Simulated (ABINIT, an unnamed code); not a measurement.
# MoSe2 (P6_3/mmc): changed settings of a GW run in ABINIT

Aim: change inputs of a GW run on MoSe2 (P6_3/mmc) and see what moves.

Calculated with ABINIT 10.8.3; PBE and many-body steps on it, plane waves.

The database entry behind the starting cell has ideal inner coordinates that were not refined, so it need not match the best structure at ambient conditions.

## 1. Starting point

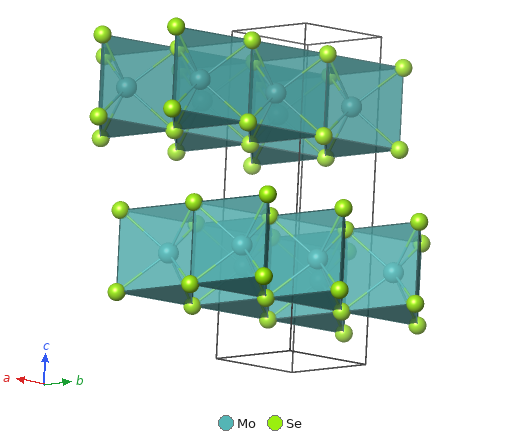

The starting structure, seen from a free direction (molybdenum teal, selenium green). 3×2×1 cells are drawn. Some periodic images of atoms are drawn too.

The cell and positions come from the Crystallography Open Database and are kept as given unless a step says otherwise.

## 2. Screening, 3×3×1 mesh, 148 bands, screening to 114.3 eV

This step: ABINIT 10.8.3; RPA screening on PBE, plane waves, norm-conserving pseudopotentials.

The RPA dielectric matrix is built and inverted for each q.

Contents of run.abi:

```
acell 3*1.0 Angstrom
rprim 
  3.287999999975 0.000000000006 0.000000000000
  -1.643999999993 2.847491527619 0.000000000000
  0.000000000000 0.000000000000 12.900000000000
ntypat 2
znucl 42 34
natom 6
typat 1 1 2 2 2 2
xred 
  0.333333333333 0.666666666667 0.250000000000
  0.666666666667 0.333333333333 0.750000000000
  0.333333333333 0.666666666667 0.625000000000
  0.666666666667 0.333333333333 0.125000000000
  0.333333333333 0.666666666667 0.875000000000
  0.666666666667 0.333333333333 0.375000000000
pp_dirpath "pseudos"
pseudos "Mo.upf, Se.upf"
ecut 48
ngkpt 3 3 1
nshiftk 1
shiftk 0 0 0
kptopt 1
chksymbreak 0
istwfk *1
occopt 1
irdwfk 1
optdriver 3
nband 148
ecuteps 4.2
inclvkb 2
awtr 1
symchi 1
indata_prefix "in"
outdata_prefix "out"
tmpdata_prefix "tmp"
```

Started as:

```console
$ OMP_NUM_THREADS=1 mpirun -n 4 abinit run.abi > log
```

The program printed:

```text
.Version 10.8.3 of ABINIT. v10.8.2 released Aug 2026.

 Symmetries : space group P6_3/m m c (#194); Bravais hP (primitive hexag.)
[... echo of the input left out ...]
== DATASET  1 ==================================================================
-   mpi_nproc: 4, omp_nthreads: 1 (-1 if OMP is not activated)

--- !DatasetInfo
iteration_state: {dtset: 1, }
dimensions: {natom: 6, nkpt: 3, mband: 148, nsppol: 1, nspinor: 1, nspden: 1, mpw: 12966, }
cutoff_energies: {ecut:  48.0, pawecutdg:  -1.0, }
electrons: {nelect:   1.24000000E+02, charge:   0.00000000E+00, occopt:   1.00000000E+00, tsmear:   1.00000000E-02, }

 SCREENING: Calculation of the susceptibility and dielectric matrices

 Based on a program developped by R.W. Godby, V. Olevano, G. Onida, and L. Reining.
 Incorporated in ABINIT by V. Olevano, G.-M. Rignanese, and M. Torrent.
.Using double precision arithmetic ; gwpc =  8

[... cell and pseudopotentials left out ...]
--------------------------------------------------------------------------------

 ==== K-mesh for the wavefunctions ====
 Number of points in the irreducible wedge :     3
[... list of points left out ...]
 Together with 24 symmetry operations and time-reversal symmetry
 yields     9 points in the full Brillouin Zone.

 ==== Q-mesh for the screening function ====
 Number of points in the irreducible wedge :     3
[... list of points left out ...]
 Together with 24 symmetry operations and time-reversal symmetry
 yields     9 points in the full Brillouin Zone.

 setmesh: FFT mesh size selected  =    24x   24x  100
          total number of points  =        57600

 vcoul_init : cutoff-mode = AUXILIARY_FUNCTION
 q-points for optical limit:   1
     1)      0.000010    0.000020    0.000030

- screening: taking advantage of time-reversal symmetry
- Maximum band index for partially occupied states nbvw = 62
- Remaining bands to be divided among processors   nbcw = 86
- Number of bands treated by each node ~21

 Number of electrons calculated from density =  124.0000; Expected =  124.0000
 average of density, n =  0.152139
 r_s =    1.1620
 omega_plasma =   37.6250 [eV]

 calculating chi0 at frequencies [eV] :
  1    0.000000E+00    0.000000E+00
  2    0.000000E+00    3.762497E+01

--------------------------------------------------------------------------------
  q-point number  1        q = ( 0.000000, 0.000000, 0.000000) [r.l.u.]
--------------------------------------------------------------------------------
[... chi0 elements left out ...]
 For q-point:  0.000010 0.000020 0.000030
  dielectric constant =  18.6494
  dielectric constant without local fields =  21.0088

  Average fulfillment of the sum rule on Im[epsilon] for q-point    1 :     35.21  [%]
[... wings left out ...]
  q-point number  2        q = ( 0.333333, 0.000000, 0.000000) [r.l.u.]
--------------------------------------------------------------------------------
[... chi0 elements left out ...]
  Average fulfillment of the sum rule on Im[epsilon] for q-point    2 :     33.03  [%]

 [... 1 further q-points ...]
```

The job ended after 72 s (4 MPI ranks of Arm Neoverse V1, shared host; peak memory 1.8 GiB; 4.8 min of CPU time).

This step gave:

```
ε∞ with local fields, on this mesh, along the program's q direction : 18.65
the same without local fields                                       : 21.01
plasma frequency                                                    : 37.62 eV
plane waves in the screening matrix                                 : 329
```

Local fields lower ε∞ by 11 %. On a Γ-centred mesh this coarse the value itself is usually too large, while a short band sum pulls it down.

## 3. Base

The self-energy is evaluated for the states that the input lists, and the levels follow from it, in one-shot runs by the linearised quasiparticle equation.

This step: G0W0 on PBE, plane waves, norm-conserving pseudopotentials.

run.abi, as its differences from that of step 2:

```diff
@@ -27,8 +27,17 @@
 irdwfk 1
-optdriver 3
+optdriver 4
 nband 148
+gwcalctyp 0
+ecutsigx 48
+symsigma 1
+nkptgw 2
+kptgw 
+  0.0000000000 0.0000000000 0.0000000000
+  0.3333333333 0.3333333333 0.0000000000
+bdgw 
+  61 64
+  61 64
 ecuteps 4.2
-inclvkb 2
-awtr 1
-symchi 1
+irdscr 1
+ppmodel 1
 indata_prefix "in"
```

The program printed:

```text
.Version 10.8.3 of ABINIT. v10.8.2 released Aug 2026.

 Symmetries : space group P6_3/m m c (#194); Bravais hP (primitive hexag.)
[... echo of the input left out ...]
== DATASET  1 ==================================================================
-   mpi_nproc: 4, omp_nthreads: 1 (-1 if OMP is not activated)

--- !DatasetInfo
iteration_state: {dtset: 1, }
dimensions: {natom: 6, nkpt: 3, mband: 148, nsppol: 1, nspinor: 1, nspden: 1, mpw: 12966, }
cutoff_energies: {ecut:  48.0, pawecutdg:  -1.0, }
electrons: {nelect:   1.24000000E+02, charge:   0.00000000E+00, occopt:   1.00000000E+00, tsmear:   1.00000000E-02, }

 SIGMA: Calculation of the GW corrections

 Based on a program developped by R.W. Godby, V. Olevano, G. Onida, and L. Reining.
 Incorporated in ABINIT by V. Olevano, G.-M. Rignanese, and M. Torrent.
.Using double precision arithmetic ; gwpc =  8

[... cell and pseudopotentials left out ...]
--------------------------------------------------------------------------------

 ==== K-mesh for the wavefunctions ====
 Number of points in the irreducible wedge :     3
[... list of points left out ...]
 Together with 24 symmetry operations and time-reversal symmetry
 yields     9 points in the full Brillouin Zone.

 ==== Q-mesh for screening function ====
 Number of points in the irreducible wedge :     3
[... list of points left out ...]
 Together with 24 symmetry operations and time-reversal symmetry
 yields     9 points in the full Brillouin Zone.

 vcoul_init : cutoff-mode = AUXILIARY_FUNCTION
 q-points for optical limit:   1
     1)      0.000010    0.000020    0.000030
 setmesh: FFT mesh size selected  =    36x   36x  160
          total number of points  =       207360

 Number of electrons calculated from density =  124.0000; Expected =  124.0000
 average of density, n =  0.152139
 r_s =    1.1620
 omega_plasma =   37.6250 [eV]

 === KS Band Gaps ===
  >>>> For spin  1
   Minimum direct gap =   1.3759 [eV], located at k-point      :   0.3333  0.3333  0.0000
   Fundamental gap    =   0.8933 [eV], Top of valence bands at :   0.0000  0.0000  0.0000
                                       Bottom of conduction at :   0.3333  0.3333  0.0000
 SIGMA fundamental parameters:
 PLASMON POLE MODEL  1
 number of plane-waves for SigmaX                12965
 number of plane-waves for SigmaC and W            329
 number of plane-waves for wavefunctions         12965
 number of bands                                   148
 number of independent spin polarizations            1
 number of spinorial components                      1
 number of k-points in IBZ                           3
 number of q-points in IBZ                           3
 number of symmetry operations                      24
 number of k-points in BZ                            9
 number of q-points in BZ                            9
 number of frequencies for dSigma/dE                 9
 frequency step for dSigma/dE [eV]                0.25
 number of omega for Sigma on real axis              0
 max omega for Sigma on real axis  [eV]           0.00
 zcut for avoiding poles [eV]                     0.10

 EPSILON^-1 parameters (SCR file):
 dimension of the eps^-1 matrix on file            329
 dimension of the eps^-1 matrix used               329
 number of plane-waves for wavefunctions         12965
 number of bands                                   148
 number of q-points in IBZ                           3
 number of frequencies                               2
 number of real frequencies                          1
 number of imag frequencies                          1

 matrix elements of self-energy operator (all in [eV])

 Perturbative Calculation

--- !SelfEnergy_ee
iteration_state: {dtset: 1, }
kpoint     : [   0.000,    0.000,    0.000, ]
spin       : 1
KS_gap     :    2.414
QP_gap     :    2.901
Delta_QP_KS:    0.487
data: !SigmaeeData |
     Band     E0 <VxcDFT>   SigX SigC(E0)      Z dSigC/dE  Sig(E)    E-E0       E
       61   8.363 -14.845 -17.268   2.511   0.801  -0.248 -14.774   0.070   8.434
       62   9.239 -16.940 -17.760   1.441   0.785  -0.274 -16.453   0.487   9.726
       63  11.653 -16.438 -11.846  -3.369   0.796  -0.257 -15.465   0.974  12.627
       64  11.653 -16.438 -11.846  -3.369   0.796  -0.257 -15.465   0.974  12.627

--- !SelfEnergy_ee
iteration_state: {dtset: 1, }
kpoint     : [   0.333,    0.333,    0.000, ]
spin       : 1
KS_gap     :    1.376
QP_gap     :    1.958
Delta_QP_KS:    0.583
data: !SigmaeeData |
     Band     E0 <VxcDFT>   SigX SigC(E0)      Z dSigC/dE  Sig(E)    E-E0       E
       61   8.583 -16.294 -17.494   1.742   0.785  -0.273 -15.868   0.426   9.009
       62   8.756 -16.800 -17.932   1.752   0.785  -0.274 -16.314   0.486   9.242
       63  10.132 -17.558 -12.754  -3.438   0.782  -0.279 -16.490   1.068  11.201
       64  10.132 -17.558 -12.754  -3.438   0.782  -0.279 -16.490   1.068  11.201

== END DATASET(S) ==============================================================
================================================================================

 -outvars: echo values of variables after computation  --------
           etotal      0.0000000000E+00
            nband         148
             nkpt           3
          spgroup         194
 [... the other variables as echoed above ...]

 Calculation completed.
```

Elapsed: 14 s, on 4 MPI ranks; peak memory 1.5 GiB; 55 s of CPU time.

This step gave:

* G0W0 gap on the points computed: 1.475 eV
* starting gap on the mesh: 0.8933 eV
* k of the valence top: 0, 0, 0
* k of the conduction bottom: 0.3333, 0.3333, 0
* Z at the valence top: 0.785
* Z at the conduction bottom: 0.782
* least direct G0W0 gap on the computed points: 1.959 eV

The gap on the mesh goes from 0.89 eV to 1.47 eV, a correction of +0.58 eV.

## 4. Fewer bands in the self-energy

run.abi, as its differences from that of step 3:

```diff
@@ -28,3 +28,3 @@
 optdriver 4
-nband 148
+nband 82
 gwcalctyp 0
```

The program printed:

```text
.Version 10.8.3 of ABINIT. v10.8.2 released Aug 2026.

 Symmetries : space group P6_3/m m c (#194); Bravais hP (primitive hexag.)
[... echo of the input left out ...]
== DATASET  1 ==================================================================
-   mpi_nproc: 4, omp_nthreads: 1 (-1 if OMP is not activated)

--- !DatasetInfo
iteration_state: {dtset: 1, }
dimensions: {natom: 6, nkpt: 3, mband: 82, nsppol: 1, nspinor: 1, nspden: 1, mpw: 12966, }
cutoff_energies: {ecut:  48.0, pawecutdg:  -1.0, }
electrons: {nelect:   1.24000000E+02, charge:   0.00000000E+00, occopt:   1.00000000E+00, tsmear:   1.00000000E-02, }

 SIGMA: Calculation of the GW corrections

 Based on a program developped by R.W. Godby, V. Olevano, G. Onida, and L. Reining.
 Incorporated in ABINIT by V. Olevano, G.-M. Rignanese, and M. Torrent.
.Using double precision arithmetic ; gwpc =  8

[... cell and pseudopotentials left out ...]
--------------------------------------------------------------------------------

 ==== K-mesh for the wavefunctions ====
 Number of points in the irreducible wedge :     3
[... list of points left out ...]
 Together with 24 symmetry operations and time-reversal symmetry
 yields     9 points in the full Brillouin Zone.

 ==== Q-mesh for screening function ====
 Number of points in the irreducible wedge :     3
[... list of points left out ...]
 Together with 24 symmetry operations and time-reversal symmetry
 yields     9 points in the full Brillouin Zone.

 vcoul_init : cutoff-mode = AUXILIARY_FUNCTION
 q-points for optical limit:   1
     1)      0.000010    0.000020    0.000030
 setmesh: FFT mesh size selected  =    36x   36x  160
          total number of points  =       207360

 Number of electrons calculated from density =  124.0000; Expected =  124.0000
[...]
number of omega for Sigma on real axis              0
 max omega for Sigma on real axis  [eV]           0.00
 zcut for avoiding poles [eV]                     0.10

 EPSILON^-1 parameters (SCR file):
 dimension of the eps^-1 matrix on file            329
 dimension of the eps^-1 matrix used               329
 number of plane-waves for wavefunctions         12965
 number of bands                                   148
 number of q-points in IBZ                           3
 number of frequencies                               2
 number of real frequencies                          1
 number of imag frequencies                          1

 matrix elements of self-energy operator (all in [eV])

 Perturbative Calculation

--- !SelfEnergy_ee
iteration_state: {dtset: 1, }
kpoint     : [   0.000,    0.000,    0.000, ]
spin       : 1
KS_gap     :    2.414
QP_gap     :    3.103
Delta_QP_KS:    0.688
data: !SigmaeeData |
     Band     E0 <VxcDFT>   SigX SigC(E0)      Z dSigC/dE  Sig(E)    E-E0       E
       61   8.363 -14.845 -17.268   3.627   0.817  -0.225 -13.862   0.983   9.346
       62   9.239 -16.940 -17.760   2.478   0.798  -0.253 -15.616   1.323  10.562
       63  11.653 -16.438 -11.846  -2.121   0.814  -0.229 -14.427   2.011  13.665
[...]
--- !SelfEnergy_ee
iteration_state: {dtset: 1, }
kpoint     : [   0.333,    0.333,    0.000, ]
spin       : 1
KS_gap     :    1.376
QP_gap     :    2.053
Delta_QP_KS:    0.677
data: !SigmaeeData |
     Band     E0 <VxcDFT>   SigX SigC(E0)      Z dSigC/dE  Sig(E)    E-E0       E
[...]
63  10.132 -17.558 -12.754  -2.412   0.794  -0.259 -15.658   1.901  12.033
       64  10.132 -17.558 -12.754  -2.412   0.794  -0.259 -15.658   1.901  12.033

== END DATASET(S) ==============================================================
================================================================================

 -outvars: echo values of variables after computation  --------
           etotal      0.0000000000E+00
            nband          82
             nkpt           3
          spgroup         194
 [... the other variables as echoed above ...]

 Calculation completed.
```

The job ended after 11 s (4 MPI ranks; peak memory 1.4 GiB; 45 s of CPU time).

Numbers from this step:

```yaml
g0w0_gap_on_the_points_computed: 1.471 eV
starting_gap_on_the_mesh: 0.8933 eV
k_of_the_valence_top: 0, 0, 0
k_of_the_conduction_bottom: 0.3333, 0.3333, 0
z_at_the_valence_top: 0.798
z_at_the_conduction_bottom: 0.794
least_direct_g0w0_gap_on_the_computed_points: 2.053 eV
```

(Continued in part 2 of 2.)

[Paths, hosts, dates, memory and timing lines, banners, echoed tables and standing remarks are left out of the program output.]

[Logs are printed without paths, hosts, clocks, repeated set-up lines and the standing remarks that a program may print on its own settings, such as how far it seeks lower states.]

[Runs of the session that timed out or met a known fault of the program may be left out.]

[Hosts, paths, dates, database ids (printed as entryN), source tags and the programs' standing remarks are cut or masked in the printed files.]

[G0W0 gaps are taken among the corrected bands and points alone; a level outside them can change the order at an edge.]

[Where the unnamed code stands beside ABINIT at settings called matched, ABINIT's density can come from a denser mesh and the files from another edition; pairs whose starting gaps differed by over 0.03 eV were left out, so agreement reads better than it is.]
